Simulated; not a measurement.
# Rb2PtF6 (P-3m1): the host for defect calculations

Before any defect goes in: Rb2PtF6 (P-3m1) at rest, and how it screens a charge.

Method: plane-wave PAW DFPT, PBEsol; dielectric tensors, Born charges and zone-centre modes of the host; PAW set soft_1, in the first sound run; inputs show where later runs differ.

## 1. Starting point

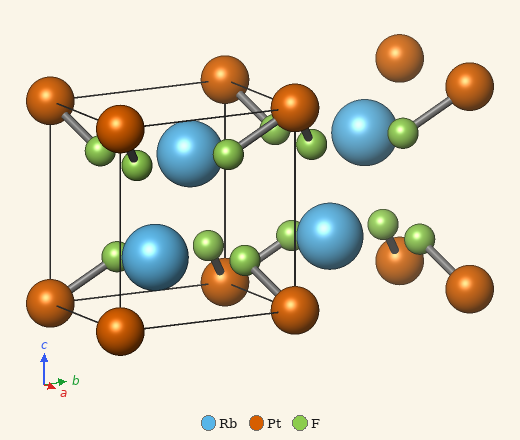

The cell as given, slightly off an axis (rubidium blue, platinum orange, fluorine green). 1×2×1 cells are drawn. Bonds to atoms that aren't drawn are left out. Some periodic images of atoms are drawn too.

## 2. Dielectric tensors of the host

The response to a uniform electric field gives the electronic dielectric tensor.

The input, eps/input.yaml:

```yaml
crystal:
  lattice:
    - [5.9478023096, -2.9e-08, 0.0]
    - [-2.9739011297, 5.1509479113, 0.0]
    - [0.0, 0.0, 4.81179522]
  atoms:
    - { symbol: Rb, position: [0.3333333333, 0.6666666667, 0.715129155] }
    - { symbol: Rb, position: [0.6666666667, 0.3333333333, 0.284870845] }
    - { symbol: Pt, position: [0.0, 0.0, 0.0] }
    - { symbol: F, position: [0.8410531738, 0.1589468262, 0.7808825964] }
    - { symbol: F, position: [0.8410531738, 0.6821063476, 0.7808825964] }
    - { symbol: F, position: [0.3178936524, 0.1589468262, 0.7808825964] }
    - { symbol: F, position: [0.1589468262, 0.8410531738, 0.2191174036] }
    - { symbol: F, position: [0.1589468262, 0.3178936524, 0.2191174036] }
    - { symbol: F, position: [0.6821063476, 0.8410531738, 0.2191174036] }
basis:
  ecutwfc: 420
hamiltonian:
  xc: pbesol
  pseudopotentials: { kind: paw, paw: { folder: soft_1 }, xc_functional: pbe }
kpoints:
  mp_grid: { grid: [5, 5, 5] }
scf:
  occupations: { method: fixed }
  max_iter: 100
phonons:
  method: dfpt
  dielectric: true
  rigid_motions: translations
```

Started as:

```bash
dft run input.yaml --threads 8 --pin off --max-ram 17899MiB --backend cpu --events-out ev --progress --plain --runs-dir out
```

Numbers of over 12 decimals in the logs are rounded to 6 here.

The program printed:

```text
[... repeated set-up lines and file paths are left out, and long positions are rounded to six places ...]
Engine: dft, aarch64-unknown-linux-gnu
Pseudopotentials: kind: paw
Pseudopotential: Rb, paw, valence charge 9, recommended cutoff 420 eV (normal), soft_1/Rb.paw
Pseudopotential: Pt, paw, valence charge 18, recommended cutoff 420 eV (normal), soft_1/Pt.paw
Pseudopotential: F, paw, valence charge 7, recommended cutoff 420 eV (normal), soft_1/F.paw
Functional definition: PBEsol
  exchange = pbesol_x
  correlation = pbesol_c
Crystal: 9 atoms, lattice volume = 147.418 Å³
Basis set: ecut = 420 eV, 2837 PW (Γ), exchange–correlation on 80×80×72 points (8 copies of the dense FFT grid, shifted against one another)
Bands: 48, of which v1, the nominal top of the filled ones, is band 39 counted from 1 (38 counted from 0)
Symmetry: 12 space group operations
k-points: 63 of 125 (irreducible under 1 space group operation, time reversal used)
Non-local potential: Rb, projectors of the file, l = 0: 3, l = 1: 2, l = 2: 2
Non-local potential: Pt, projectors of the file, l = 0: 3, l = 1: 2, l = 2: 2, l = 3: 1
Non-local potential: F, projectors of the file, l = 0: 2, l = 1: 2, l = 2: 1
PAW form: soft (Blöchl's): semilocal exchange-correlation on the pseudo side does not see the compensation charge
PAW frozen core: Rb, regenerated for the run's functional, and the local potential with it (the file was generated under x = pbe(κ = 0.804, μ = 0.219515), c = pbe(β = 0.066725))
PAW frozen core: Pt, regenerated for the run's functional, and the local potential with it (the file was generated under x = pbe(κ = 0.804, μ = 0.219515), c = pbe(β = 0.066725))
PAW frozen core: F, regenerated for the run's functional, and the local potential with it (the file was generated under x = pbe(κ = 0.804, μ = 0.219515), c = pbe(β = 0.066725))
PAW one-centre angular grid: Rb, 110 points (default); XC on 64 Gauss nodes
PAW one-centre angular grid: Pt, 590 points (default); XC on 64 Gauss nodes
PAW one-centre angular grid: F, 110 points (default); XC on 64 Gauss nodes
Initial density: superposition of atomic densities (chi_scale 0.1, normalization cell, long waves kept (reshape's long-wave potential 0.02 eV rms))
Initial wavefunctions: pseudopotential atomic-orbital guess
Functional: x = pbesol(κ = 0.804, μ = 0.123457), c = pbesol(β = 0.046)
SCF iter   1: F=—  HF=-23632.287038 eV  |F-HF|=—  |Δ(HF+E_count)|=         —  Δρ=1.38e-1  dr2=2.18e1  ethr=3.10e-3  ⟨swp⟩=4.0  Hψ=10101  notcnv=0  defer=408
preconditioner: auto → Resta (q_TF=auto, 2.454 Å⁻¹)  ε∞=4.3  [insulator: Δε(μ)=2.653 eV  Ē_g=13.607 eV  n_scr=32 (ndim 8)  ℏωp=24.8 eV  f_vac=0.010  ε∞_Penn≈4.3]
SCF iter   2: F=—  HF=-23626.407914 eV  |F-HF|=—  |Δ(HF+E_count)|=    5.88e0  Δρ=5.48e-2  dr2=4.53e0  ethr=3.10e-3  ⟨swp⟩=3.1  Hψ=6828  notcnv=0  defer=440
SCF iter   3: F=—  HF=-23625.351791 eV  |F-HF|=—  |Δ(HF+E_count)|=    1.06e0  Δρ=2.51e-2  dr2=1.22e0  ethr=3.10e-3  ⟨swp⟩=2.0  Hψ=4711  notcnv=0  defer=441
SCF iter   4: F=—  HF=-23624.948624 eV  |F-HF|=—  |Δ(HF+E_count)|=   4.03e-1  Δρ=1.11e-2  dr2=3.53e-1  ethr=1.57e-3  ⟨swp⟩=2.1  Hψ=5262  notcnv=0  defer=441
SCF iter   5: F=—  HF=-23624.816574 eV  |F-HF|=—  |Δ(HF+E_count)|=   1.32e-1  Δρ=3.11e-3  dr2=2.90e-2  ethr=4.53e-4  ⟨swp⟩=2.1  Hψ=4688  notcnv=0  defer=441
SCF iter   6: F=—  HF=-23624.807850 eV  |F-HF|=—  |Δ(HF+E_count)|=   8.72e-3  Δρ=5.84e-4  dr2=1.05e-3  ethr=3.71e-5  ⟨swp⟩=2.0  Hψ=4682  notcnv=0  defer=441
SCF iter   7: F=—  HF=-23624.808328 eV  |F-HF|=—  |Δ(HF+E_count)|=   4.78e-4  Δρ=1.38e-4  dr2=5.38e-5  ethr=1.34e-6  ⟨swp⟩=2.0  Hψ=4198  notcnv=0  defer=441
SCF iter   8: F=—  HF=-23624.808402 eV  |F-HF|=—  |Δ(HF+E_count)|=   7.43e-5  Δρ=3.91e-5  dr2=3.34e-6  ethr=6.89e-8  ⟨swp⟩=2.0  Hψ=5514  notcnv=0  defer=441
SCF iter   9: F=—  HF=-23624.808410 eV  |F-HF|=—  |Δ(HF+E_count)|=   7.48e-6  Δρ=7.41e-6  dr2=9.35e-8  ethr=4.28e-9  ⟨swp⟩=2.0  Hψ=4629  notcnv=0  defer=436
SCF iter  10: F=—  HF=-23624.808410 eV  |F-HF|=—  |Δ(HF+E_count)|=   1.54e-7  Δρ=1.35e-6  dr2=2.84e-9  ethr=1.20e-10  ⟨swp⟩=2.0  Hψ=4761  notcnv=0  defer=436
SCF iter  11: F=—  HF=-23624.808410 eV  |F-HF|=—  |Δ(HF+E_count)|=   4.12e-9  Δρ=4.62e-7  dr2=3.34e-10  ethr=3.64e-12  ⟨swp⟩=2.0  Hψ=5035  notcnv=0  defer=436
SCF iter  12: F=—  HF=-23624.808410 eV  |F-HF|=—  |Δ(HF+E_count)|=  2.91e-10  Δρ=3.38e-7  dr2=1.31e-10  ethr=1.00e-12  ⟨swp⟩=16.4  Hψ=21683  notcnv=0
SCF iter  13: F=-23624.808410 eV  HF=-23624.808410 eV  |F-HF|=0.00e0  |Δ(HF+E_count)|=  2.18e-11  Δρ=7.55e-8  dr2=7.58e-12  ethr=1.00e-12  ⟨swp⟩=6.0  Hψ=14509  notcnv=0
SCF 1 converged in 13 iterations: F = -23624.808410 eV  dr2 = 7.58e-12
  greatest PAW one-centre occupation: 1.000 electrons in one spin orbital (limit 2), on the Pt atom at site 2 (counted from 0), in its partial waves of l = 0
NSCF: frozen V_eff on 9 k-points
DFPT response loops at Γ: preconditioner auto → Resta (q_TF=auto, 2.454 Å⁻¹)  ε∞=4.7 (no band partly filled); β = 1.00, the filter's whole step (`scf.mixing.beta` (0.50) is not read by the response loops at its default; [...]
SCF converged after 13 iterations
Free energy (F): -23624.808410 eV
Harris-Foulkes:  -23624.808410 eV  (|F-HF|=0.00e0)
Internal energy: -23624.808410 eV  (E = F + TS)
E sigma→0 (E₀):  -23624.808410 eV
Fermi energy:    4.241045 eV
--- Per-component energies (eV) ---
  E_band       = -774.992946
  E_kinetic    = 2134.181793
  E_local      = -8244.069705  (includes V_loc(G=0)·N_el)
  E_nonlocal   = 1109.483100
  E_hartree    = 3085.209633
  E_xc         = -929.441937
  E_vxc        = -1112.330600  (∫ρ·V_xc dr)
  E_paw        = -15677.628293  (= ΣΔE_a)
  E_vpaw       = -832.682281  (= ΣTr[D̂ρ^β])
  E_aug_tail   = 0.005464  (compensation charges beyond the density's cutoff)
  E_ewald      = -5103.337495
  E_core_change = 0.789030  (= ΣΔE_core)
  E_smearing   = -0.000000  (= −TS)
  E_closure    = 0.000000  (closes the sum)
  Σ components = -23624.808410   (vs F -23624.808410, Δ=0.00e0)
--- Band table (eV; the first three rows and the last of 63) ---
  k-point 0: bands = ["-94.7819", "-48.9080", "-48.9080", "-48.7349", [... 40 left out ...] "13.5363", "13.5925", "13.5925", "13.9579"]
  k-point 1: bands = ["-94.7819", "-48.9080", "-48.9080", "-48.7349", [... 40 left out ...] "12.9012", "13.5629", "13.5629", "14.7419"]
  [... further k-points left out ...]
--- Phonons (Γ-DFPT): 6 representative perturbations + reference, on 63 of 125 k-points (Σ response iterations 24) ---
  k mesh reduced under 1 symmetry operation, with k and −k counted as one. Each operation leaves every solved perturbation unchanged. A smaller set is not considered because the run solves the response to a homogeneous field
  ASR residual: 8.028e-5 → 0.000e0 eV/Å²; symmetrization residual: 6.049e-6 eV/Å²
  ASR residual per site (eV/Å²): 1.27e-5 1.27e-5 8.03e-5 4.33e-5 4.37e-5 4.33e-5 4.33e-5 4.37e-5 4.33e-5
  Γ frequencies (cm⁻¹): 0.00 0.00 0.00 63.00 66.47 76.03 78.77 78.77 81.71 81.71 84.13 84.13 195.48 195.48 204.16 232.17 232.17 245.17 247.68 267.43 267.43 555.91 555.91 556.04 556.04 558.25 576.41
  ε∞ (high-frequency dielectric tensor):
        2.491842    -0.000000     0.000000
        0.000000     2.491842     0.000000
       -0.000000    -0.000000     2.363361
  ε⁰ (static dielectric tensor: ions relaxed, cell fixed):
        6.363834    -0.000000     0.000000
       -0.000000     6.363834    -0.000000
        0.000000    -0.000000     7.279409
  ε⁰ − ε∞ (ionic part):
        3.871991    -0.000000     0.000000
       -0.000000     3.871991    -0.000000
        0.000000    -0.000000     4.916047
  softest optical mode at Γ: 63.00 cm⁻¹; the repairs (sum rule, projections) moved no ω² at Γ by more than (1.74 cm⁻¹)²
  Born effective charges Z* (e; rows j = field, columns β = displacement):
    site 0:
         1.35852   -0.00000   -0.00000
        -0.00000    1.35852   -0.00000
         0.00000    0.00000    1.25280
    site 1:
         1.35852   -0.00000   -0.00000
        -0.00000    1.35852   -0.00000
         0.00000    0.00000    1.25280
    site 2:
         2.74760   -0.00000   -0.00000
        -0.00000    2.74760   -0.00000
         0.00000    0.00000    2.34790
    site 3:
        -1.09208    0.31403   -0.44104
         0.31403   -0.72947    0.25463
        -0.42646    0.24621   -0.80892
    site 4:
        -0.54817   -0.00000   -0.00000
        -0.00000   -1.27338   -0.50927
        -0.00000   -0.49243   -0.80892
    site 5:
        -1.09208   -0.31403    0.44104
        -0.31403   -0.72947    0.25463
         0.42646    0.24621   -0.80892
    site 6:
        -1.09208    0.31403   -0.44104
         0.31403   -0.72947    0.25463
        -0.42646    0.24621   -0.80892
    site 7:
        -0.54817   -0.00000   -0.00000
        -0.00000   -1.27338   -0.50927
        -0.00000   -0.49243   -0.80892
    site 8:
        -1.09208   -0.31403    0.44104
        -0.31403   -0.72947    0.25463
         0.42646    0.24621   -0.80892
  Z* charge neutrality: 1.676e-5 e pre-enforcement
  k-mesh period / interband length: 24.1 Å / 0.88 Å = 27.24 at k = (0.0000, 0.0000, 0.0000), direct gap 3.125 eV — 14 or more, which is no proof of convergence
  optical modes at Γ without the LO–TO term, one row a degenerate level:
      ω (cm⁻¹)  modes    IR ((D/Å)²/amu)
         63.00      1             1.2329
         66.47      1             0.0000
         76.03      1             0.0000
         78.77      2             0.0000
[...]
optical modes at Γ + LO–TO along q̂ = [1.0000, 0.0000, 0.0000]:
      ω (cm⁻¹)  modes    IR ((D/Å)²/amu)
[...]
optical modes at Γ + LO–TO along q̂ = [0.0000, 1.0000, 0.0000]:
      ω (cm⁻¹)  modes    IR ((D/Å)²/amu)
[...]
optical modes at Γ + LO–TO along q̂ = [0.0000, 0.0000, 1.0000]:
      ω (cm⁻¹)  modes    IR ((D/Å)²/amu)
[...]
84.13      2             0.0000
        101.43      1             0.8563
        195.48      2             0.0000
        204.16      1             0.0000
        232.17      2             0.0667
        247.68      1             0.0000
        251.74      1             0.5149
        267.43      2             1.0740
        555.91      2            15.3989
        556.04      2             0.0000
        576.41      1             0.0000
        592.66      1             6.6625
```

Elapsed: 2.4 min, on 8 threads of Arm Neoverse N1, shared host; peak memory 2.1 GiB; 18 min of CPU time.

Electronic dielectric tensor:

```
2.49 0.00 0.00
0.00 2.49 0.00
0.00 0.00 2.36
```

Static dielectric tensor:

```
6.36 0.00 0.00
0.00 6.36 0.00
0.00 0.00 7.28
```

The principal values of the electronic dielectric tensor are 2.36, 2.49 and 2.49. The principal values of the static dielectric tensor are 6.36, 6.36 and 7.28.

(Continued in part 2 of 3.)

[Logs are printed without paths, hosts, clocks, repeated set-up lines and the standing remarks that a program may print on its own settings, such as how far it seeks lower states.]

[Hosts, paths, dates, database ids (printed as entryN), source tags and the programs' standing remarks are cut or masked in the printed files.]

[Runs of the host that timed out are not shown.]

[For some hosts the program warned that the k-mesh of the response run may be too coarse for force constants and the static dielectric constant; such warnings are not always shown.]
